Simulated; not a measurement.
CH7GaN2O: molecular dynamics

System: CH7GaN2O, SMILES C[O][Ga]([NH2])[NH2].
Method: RKS revPBE/def2-SVP.

The geometry comes from this level: PBE0-D4/def2-TZVP. Figures and captions count atoms from 1; the log counts them from 0 in places.

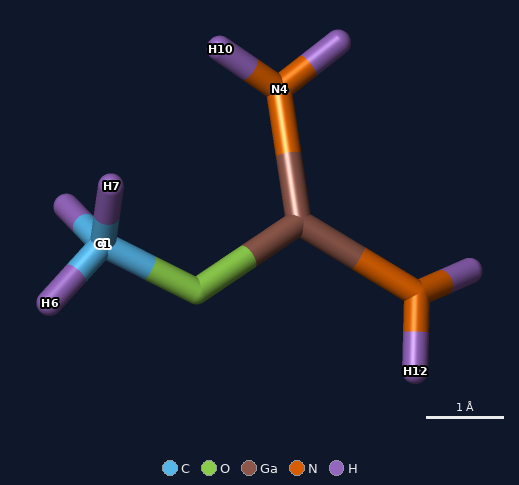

*The structure as given in the input (stick view, seen at a tilt; atoms are numbered from 1 in the order of the input). Sticks mark near contacts.*

Bond lengths as drawn: C–H 1.09 to 1.10 Å, C–O 1.40 Å, Ga–N 1.81 to 1.82 Å, Ga–O 1.79 Å and H–N 1.01 Å.

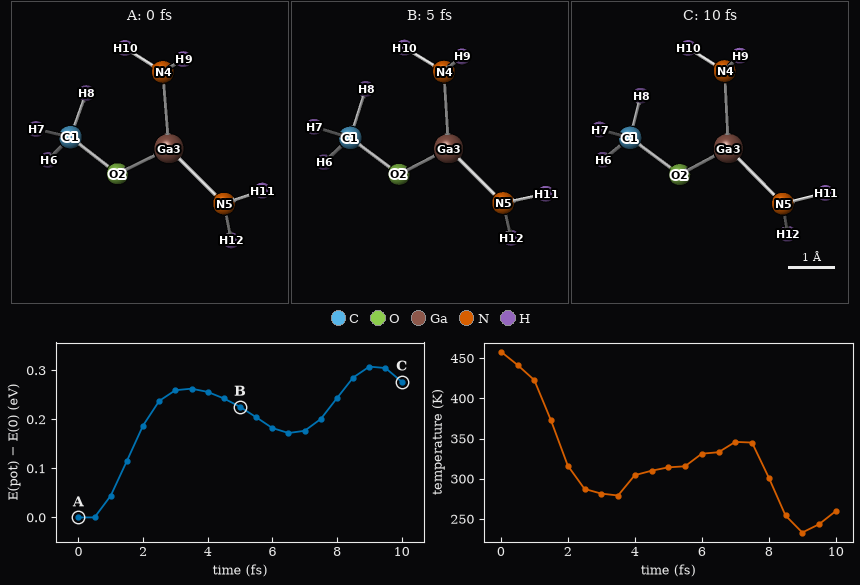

*Frames of the molecular dynamics (ball-and-stick, seen at a tilt) above the curves, on which the letters mark them.*

The trajectory kept here has 21 frames over 10 fs. The temperature starts at 458 K, ranges from 233 to 458 K and averages 298 K over the second half. The potential energy ends 0.277 eV above its first value. After an unweighted best fit of the last frame on the first, the root-mean-square displacement is 0.11 Å.

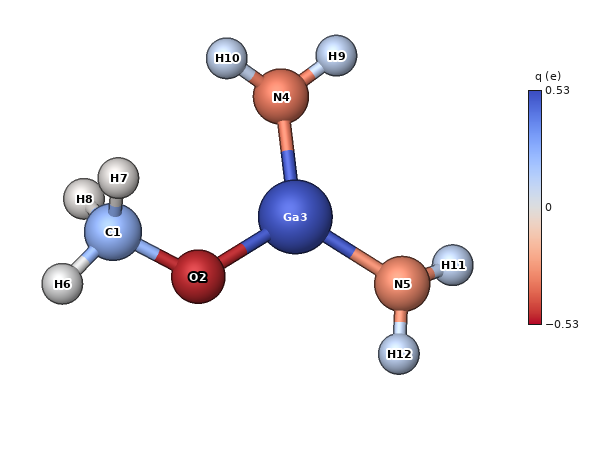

*Mulliken charges, as the colour of each atom (ball-and-stick view, seen at a tilt; atoms are numbered from 1 in the order of the input).*

By element: C +0.24, O −0.49, Ga +0.50, N −0.34 to −0.30 and H −0.01 to +0.11 e.

The input and output of the run follow.

**The input**
```yaml
crystal:
  periodic: [false, false, false]
  atoms:
    - {symbol: C, position_ang: [-1.355449, 0.312254, 1.574594]}
    - {symbol: O, position_ang: [-1.032601, -0.596460, 0.558463]}
    - {symbol: Ga, position_ang: [0.331220, -0.316457, -0.561265]}
    - {symbol: N, position_ang: [1.267299, 1.237422, -0.444880]}
    - {symbol: N, position_ang: [0.663279, -1.648477, -1.745088]}
    - {symbol: H, position_ang: [-2.283440, -0.012314, 2.056019]}
    - {symbol: H, position_ang: [-0.581301, 0.363180, 2.353082]}
    - {symbol: H, position_ang: [-1.519129, 1.331654, 1.197935]}
    - {symbol: H, position_ang: [2.166113, 1.341875, -0.884718]}
    - {symbol: H, position_ang: [1.202666, 1.808348, 0.381247]}
    - {symbol: H, position_ang: [1.187643, -1.475092, -2.586030]}
    - {symbol: H, position_ang: [-0.046300, -2.345942, -1.899338]}
basis:
  gaussian: {orbitals: def2-SVP}
hamiltonian: {xc: {name: revPBE}}
md: {timestep: 0.5 fs, n_steps: 20, ensemble: nvt_langevin, temperature: 500, initial_velocities: maxwell_boltzmann, friction: 0.01, seed: 497}
```

Launch command:
```bash
dft run in.yaml --threads 4 --pin off --events-out ev --progress --plain --max-ram 10444MiB
```

**Output**
```
Functional definition: revPBE
  name "revPBE"
  cite "Zhang & Yang, Phys. Rev. Lett. 80, 890 (1998) doi:10.1103/PhysRevLett.80.890"
  cite "Perdew, Burke & Ernzerhof, Phys. Rev. Lett. 77, 3865 (1996) doi:10.1103/PhysRevLett.77.3865"
  parameter kappa = 1.245
  parameter beta = 0.06672455060314922
  exchange = pbe_x(kappa = kappa, mu = beta*pi^2/3)
  correlation = pbe_c(beta = beta)
1406 factors; their error is unknown
mean field evaluation 1: about -58518.3000 eV, gradient 1.1e2 eV
mean field evaluation 2: about -58455.2246 eV, gradient 1.9e2 eV
mean field evaluation 4: about -58539.8625 eV, gradient 1.5e1 eV
mean field evaluation 8: about -58540.3235 eV, gradient 2.1e-1 eV
mean field evaluation 16: about -58540.2643 eV, gradient 1.7e-3 eV
mean field -58540.26432268 eV, -2151.3150338422 hartree, gradient 8.0e-6 eV, S^2 0.000000; 0 other end points of the search recorded, 0 dependent functions left out
the calculation of the forces begins
reference -58540.26437415 eV, -2151.3150357335 hartree; 33, 33 occupied and 90, 90 virtual orbitals, 1406 factors
md step     0: t =     0.00 fs  T =   458.3 K  F+E_penalty+E_count = -58540.26432268 eV  E_kin = 0.710930 eV  (30 SCF iters)
these checks for a lower state are left out or cut short: starts, cluster_reference, orbital_swaps, neighbouring_geometries, increment
1406 factors; their error is unknown
mean field -58540.26419477 eV, -2151.3150291417 hartree, gradient 1.9e-5 eV, S^2 0.000000; 0 other end points of the search recorded, 0 dependent functions left out
[... from here on the field's lines of each further geometry are left out, up to the last ...]
md step     1: t =     0.50 fs  T =   441.7 K  F+E_penalty+E_count = -58540.26419477 eV  E_kin = 0.685070 eV  (31 SCF iters)
md step     2: t =     1.00 fs  T =   422.8 K  F+E_penalty+E_count = -58540.21999484 eV  E_kin = 0.655887 eV  (31 SCF iters)
md step     3: t =     1.50 fs  T =   372.6 K  F+E_penalty+E_count = -58540.14910493 eV  E_kin = 0.577894 eV  (31 SCF iters)
md step     4: t =     2.00 fs  T =   316.4 K  F+E_penalty+E_count = -58540.07691329 eV  E_kin = 0.490729 eV  (31 SCF iters)
md step     5: t =     2.50 fs  T =   287.4 K  F+E_penalty+E_count = -58540.02668494 eV  E_kin = 0.445802 eV  (32 SCF iters)
md step     6: t =     3.00 fs  T =   281.6 K  F+E_penalty+E_count = -58540.00488563 eV  E_kin = 0.436729 eV  (30 SCF iters)
md step     7: t =     3.50 fs  T =   279.2 K  F+E_penalty+E_count = -58540.00170378 eV  E_kin = 0.433065 eV  (31 SCF iters)
md step     8: t =     4.00 fs  T =   304.5 K  F+E_penalty+E_count = -58540.00835488 eV  E_kin = 0.472308 eV  (31 SCF iters)
md step     9: t =     4.50 fs  T =   310.0 K  F+E_penalty+E_count = -58540.02165925 eV  E_kin = 0.480856 eV  (32 SCF iters)
md step    10: t =     5.00 fs  T =   314.2 K  F+E_penalty+E_count = -58540.03866534 eV  E_kin = 0.487412 eV  (32 SCF iters)
md step    11: t =     5.50 fs  T =   315.6 K  F+E_penalty+E_count = -58540.06000756 eV  E_kin = 0.489458 eV  (32 SCF iters)
md step    12: t =     6.00 fs  T =   331.2 K  F+E_penalty+E_count = -58540.08198580 eV  E_kin = 0.513763 eV  (31 SCF iters)
md step    13: t =     6.50 fs  T =   333.0 K  F+E_penalty+E_count = -58540.09215087 eV  E_kin = 0.516576 eV  (31 SCF iters)
md step    14: t =     7.00 fs  T =   345.9 K  F+E_penalty+E_count = -58540.08761457 eV  E_kin = 0.536541 eV  (31 SCF iters)
md step    15: t =     7.50 fs  T =   345.1 K  F+E_penalty+E_count = -58540.06346772 eV  E_kin = 0.535258 eV  (32 SCF iters)
md step    16: t =     8.00 fs  T =   301.5 K  F+E_penalty+E_count = -58540.02097387 eV  E_kin = 0.467696 eV  (32 SCF iters)
md step    17: t =     8.50 fs  T =   254.3 K  F+E_penalty+E_count = -58539.97904710 eV  E_kin = 0.394472 eV  (32 SCF iters)
md step    18: t =     9.00 fs  T =   233.1 K  F+E_penalty+E_count = -58539.95676684 eV  E_kin = 0.361598 eV  (31 SCF iters)
md step    19: t =     9.50 fs  T =   243.4 K  F+E_penalty+E_count = -58539.95963103 eV  E_kin = 0.377549 eV  (31 SCF iters)
the calculation of the forces begins
reference -58539.98742038 eV, -2151.3048578704 hartree; 33, 33 occupied and 90, 90 virtual orbitals, 1406 factors
1406 factors; their error is unknown
mean field evaluation 192: about -58540.0512 eV, gradient 2.9e-1 eV
mean field -58539.98736859 eV, -2151.3048559670 hartree, gradient 2.2e-5 eV, S^2 0.000000; 1 other end points of the search recorded, 0 dependent functions left out
the calculation of the forces begins
reference -58539.98742038 eV, -2151.3048578704 hartree; 33, 33 occupied and 90, 90 virtual orbitals, 1406 factors
md step    20: t =    10.00 fs  T =   259.8 K  F+E_penalty+E_count = -58539.98736859 eV  E_kin = 0.402947 eV  (31 SCF iters)
Total energy: -58539.98742038 eV, -2151.3048578704 hartree
Atom 0 at    -1.283925     0.288187     1.606354 Å, force    -0.233324    -2.281451     0.036670 eV/Å
Atom 1 at    -1.085842    -0.602470     0.521343 Å, force    -0.508766     0.129033     0.427326 eV/Å
Atom 2 at     0.305513    -0.313704    -0.558160 Å, force     1.414297     0.647030    -0.864324 eV/Å
Atom 3 at     1.338141     1.230797    -0.496972 Å, force    -0.642206    -0.739812    -0.429036 eV/Å
Atom 4 at     0.700754    -1.662872    -1.738710 Å, force     0.300701     0.008554    -0.013989 eV/Å
Atom 5 at    -2.133440    -0.024823     2.211683 Å, force    -0.727111    -0.466938     0.290633 eV/Å
Atom 6 at    -0.461711     0.320027     2.289109 Å, force     1.412084    -0.078504     1.000884 eV/Å
Atom 7 at    -1.479739     1.277574     1.355158 Å, force    -0.555463     2.736651    -1.114578 eV/Å
Atom 8 at     2.283096     1.379803    -0.833959 Å, force     0.253791    -0.243121    -0.190114 eV/Å
Atom 9 at     1.164051     1.800840     0.300946 Å, force    -0.073893     0.910901     0.979555 eV/Å
Atom 10 at     1.044791    -1.507116    -2.690496 Å, force     0.166130     0.324608     0.088862 eV/Å
Atom 11 at    -0.160101    -2.169988    -1.839989 Å, force    -0.806238    -0.946952    -0.211889 eV/Å
Dipole moment:     0.141161     0.291592    -0.034178 e Å
```

**Trajectory as extended XYZ (Å, eV, eV/Å), 8 of the 21 frames kept, from step=0 to step=20**
```
12
Properties=species:S:1:pos:R:3:forces:R:3 step=0 time_fs=0.0 energy=-58540.26432 temperature=458.3
C    -1.3554    0.3123    1.5746    0.0694  -0.2046  -0.2352
O    -1.0326   -0.5965    0.5585   -0.4325  -0.4691   0.0599
Ga    0.3312   -0.3165   -0.5613    0.2187   0.0201  -0.1938
N     1.2673    1.2374   -0.4449   -0.2987  -0.0130  -0.2531
N     0.6633   -1.6485   -1.7451    0.2240  -0.0175   0.3608
H    -2.2834   -0.0123    2.0560   -0.5357  -0.1330   0.3275
H    -0.5813    0.3632    2.3531    0.3874   0.0947   0.5049
H    -1.5191    1.3317    1.1979   -0.1214   0.6113  -0.1179
H     2.1661    1.3419   -0.8847    0.6363   0.0872  -0.3007
H     1.2027    1.8083    0.3812   -0.0213   0.4020   0.5637
H     1.1876   -1.4751   -2.5860    0.3578   0.1059  -0.5945
H    -0.0463   -2.3459   -1.8993   -0.4842  -0.4841  -0.1217
12
Properties=species:S:1:pos:R:3:forces:R:3 step=3 time_fs=1.5 energy=-58540.14910 temperature=372.6
C    -1.3431    0.3067    1.5786    0.2268   1.2017   0.3561
O    -1.0384   -0.5970    0.5509   -0.5710  -0.2343   0.4431
Ga    0.3266   -0.3171   -0.5600    0.5479   0.3420  -0.3698
N     1.2797    1.2370   -0.4532   -0.6479  -1.3597  -1.6842
N     0.6671   -1.6453   -1.7396    0.4260  -0.5568  -1.2524
H    -2.2756   -0.0338    2.0972    0.1301   0.1927  -0.0953
H    -0.5259    0.3796    2.3856   -0.5867  -0.0645  -0.5728
H    -1.5114    1.3989    1.1925    0.0614  -1.1999   0.5140
H     2.1762    1.3512   -0.8735    1.0167   0.0486  -0.5473
H     1.2036    1.7781    0.3448   -0.2252   1.6304   2.3282
H     1.1667   -1.4979   -2.6435   -0.3270   0.0552   0.8018
H    -0.0767   -2.3276   -1.9063   -0.0511  -0.0554   0.0786
12
Properties=species:S:1:pos:R:3:forces:R:3 step=6 time_fs=3.0 energy=-58540.00489 temperature=281.6
C    -1.3298    0.3021    1.5836    0.0260   1.6897   0.7326
O    -1.0452   -0.5979    0.5427   -0.6549  -0.0261   0.7960
Ga    0.3221   -0.3179   -0.5590    0.8239   0.5661  -0.5183
N     1.2911    1.2343   -0.4623   -0.3824  -0.9541  -1.2068
N     0.6722   -1.6436   -1.7356    0.1570  -1.1355  -2.2175
H    -2.2698   -0.0510    2.1316    0.6668   0.4420  -0.4496
H    -0.4885    0.3950    2.4067   -0.9970  -0.2217  -1.0865
H    -1.5035    1.4393    1.1953    0.1224  -1.9873   0.7442
H     2.2036    1.3599   -0.8707    0.5363  -0.0460  -0.3009
H     1.1932    1.7790    0.3472   -0.1464   1.2261   1.6746
H     1.1445   -1.5177   -2.6842   -0.5758   0.1163   1.5700
H    -0.1084   -2.3088   -1.9127    0.4241   0.3304   0.2622
12
Properties=species:S:1:pos:R:3:forces:R:3 step=9 time_fs=4.5 energy=-58540.02166 temperature=310.0
C    -1.3168    0.2990    1.5905   -0.2995   1.6584   0.7791
O    -1.0539   -0.5986    0.5350   -0.6587   0.1110   1.0057
Ga    0.3178   -0.3179   -0.5587    1.0403   0.6761  -0.6148
N     1.3036    1.2308   -0.4735   -0.0385   0.5200   0.5645
N     0.6796   -1.6430   -1.7347   -0.4730  -1.4615  -1.8695
H    -2.2539   -0.0551    2.1620    0.8191   0.4974  -0.6398
H    -0.4802    0.3983    2.4085   -0.8203  -0.3117  -1.0692
H    -1.4906    1.4418    1.2144    0.0900  -2.0403   0.6932
H     2.2419    1.3700   -0.8716   -0.3055  -0.1690   0.1348
H     1.1730    1.8064    0.3773    0.2311  -0.1835  -0.4787
H     1.1152   -1.5344   -2.6868   -0.2542   0.2763   1.1580
H    -0.1359   -2.2806   -1.9085    0.6692   0.4267   0.3368
12
Properties=species:S:1:pos:R:3:forces:R:3 step=11 time_fs=5.5 energy=-58540.06001 temperature=315.6
C    -1.3090    0.2971    1.5948   -0.4937   1.3759   0.5720
O    -1.0601   -0.5994    0.5306   -0.6230   0.1338   1.0234
Ga    0.3150   -0.3177   -0.5584    1.1506   0.7052  -0.6583
N     1.3118    1.2292   -0.4805    0.2043   1.1600   1.2315
N     0.6841   -1.6432   -1.7354   -0.8933  -1.4855  -1.0320
H    -2.2324   -0.0500    2.1772    0.6258   0.3891  -0.6023
H    -0.4867    0.3951    2.3927   -0.3709  -0.3298  -0.7232
H    -1.4809    1.4179    1.2356    0.0074  -1.6322   0.4942
H     2.2674    1.3775   -0.8727   -0.8330  -0.2615   0.3775
H     1.1621    1.8250    0.3905    0.4368  -0.7754  -1.3618
H     1.0932   -1.5425   -2.6743    0.1777   0.4141   0.3455
H    -0.1463   -2.2594   -1.9024    0.6112   0.3063   0.3335
12
Properties=species:S:1:pos:R:3:forces:R:3 step=14 time_fs=7.0 energy=-58540.08761 temperature=345.9
C    -1.2990    0.2949    1.5999   -0.8468   0.1089   0.0151
O    -1.0689   -0.6004    0.5254   -0.5678   0.1061   0.8879
Ga    0.3112   -0.3172   -0.5583    1.2852   0.7228  -0.7196
N     1.3228    1.2288   -0.4875    0.2756   1.2985   1.3806
N     0.6905   -1.6468   -1.7366   -1.0970  -1.1873   0.3635
H    -2.1923   -0.0348    2.1917    0.0410   0.0631  -0.3264
H    -0.5045    0.3783    2.3497    0.8179  -0.2795   0.3241
H    -1.4681    1.3523    1.2818   -0.2442  -0.0280  -0.1656
H     2.2919    1.3823   -0.8673   -1.1293  -0.3291   0.4896
H     1.1516    1.8360    0.3836    0.5516  -0.9255  -1.5887
H     1.0656   -1.5470   -2.6580    0.7306   0.5721  -0.8794
H    -0.1523   -2.2252   -1.8848    0.1832  -0.1222   0.2189
12
Properties=species:S:1:pos:R:3:forces:R:3 step=17 time_fs=8.5 energy=-58539.97905 temperature=254.3
C    -1.2910    0.2936    1.6045   -1.0022  -2.0698  -0.4480
O    -1.0779   -0.6014    0.5229   -0.5087   0.1059   0.6258
Ga    0.3082   -0.3159   -0.5580    1.3538   0.6984  -0.7795
N     1.3314    1.2294   -0.4922   -0.1004   0.6068   0.8083
N     0.6957   -1.6534   -1.7381   -0.3445  -0.5043   0.5516
H    -2.1540   -0.0276    2.1995   -0.5820  -0.2698   0.0957
H    -0.5054    0.3495    2.3027    2.0158  -0.1843   1.4269
H    -1.4625    1.2881    1.3299   -0.6199   2.4258  -1.0217
H     2.2923    1.3847   -0.8519   -0.6543  -0.3120   0.2358
H     1.1520    1.8252    0.3463    0.3661  -0.3109  -0.7211
H     1.0529   -1.5329   -2.6678    0.5971   0.5208  -0.7486
H    -0.1528   -2.1910   -1.8601   -0.5207  -0.7064  -0.0252
12
Properties=species:S:1:pos:R:3:forces:R:3 step=20 time_fs=10.0 energy=-58539.98737 temperature=259.8
C    -1.2839    0.2882    1.6064   -0.2333  -2.2815   0.0367
O    -1.0858   -0.6025    0.5213   -0.5088   0.1290   0.4273
Ga    0.3055   -0.3137   -0.5582    1.4143   0.6470  -0.8643
N     1.3381    1.2308   -0.4970   -0.6422  -0.7398  -0.4290
N     0.7008   -1.6629   -1.7387    0.3007   0.0086  -0.0140
H    -2.1334   -0.0248    2.2117   -0.7271  -0.4669   0.2906
H    -0.4617    0.3200    2.2891    1.4121  -0.0785   1.0009
H    -1.4797    1.2776    1.3552   -0.5555   2.7367  -1.1146
H     2.2831    1.3798   -0.8340    0.2538  -0.2431  -0.1901
H     1.1641    1.8008    0.3009   -0.0739   0.9109   0.9796
H     1.0448   -1.5071   -2.6905    0.1661   0.3246   0.0889
H    -0.1601   -2.1700   -1.8400   -0.8062  -0.9470  -0.2119
```

**Summary**

| quantity | value |
| --- | --- |
| outcome | finished |
| mean temperature over the second half | 298 K |
| trajectory | 20 steps, 10 fs |
| ensemble | nvt_langevin |
| temperature in the input | 500 K |
| time step | 0.5 fs |
| potential energy (last step) | −58539.9874 eV |
| SCF solution under orbital rotations (last step) | stable |
| largest force (length of the vector) (last step) | 3.007 eV/Å |
| dipole moment (last step) | 1.56 D |
| hardware | 4 threads of Intel Xeon @ 2.50GHz, 180 GiB of memory available, shared host |
| wall time | 56 s (CPU time 3.1 min) |
| peak memory | 0.19 GiB |

So short a trajectory is not equilibrated. The logged temperature at the start can lie below the typed one, since it is counted over all degrees of freedom. The temperature stays far from the 500 K of the thermostat over the second half: the run isn't equilibrated.
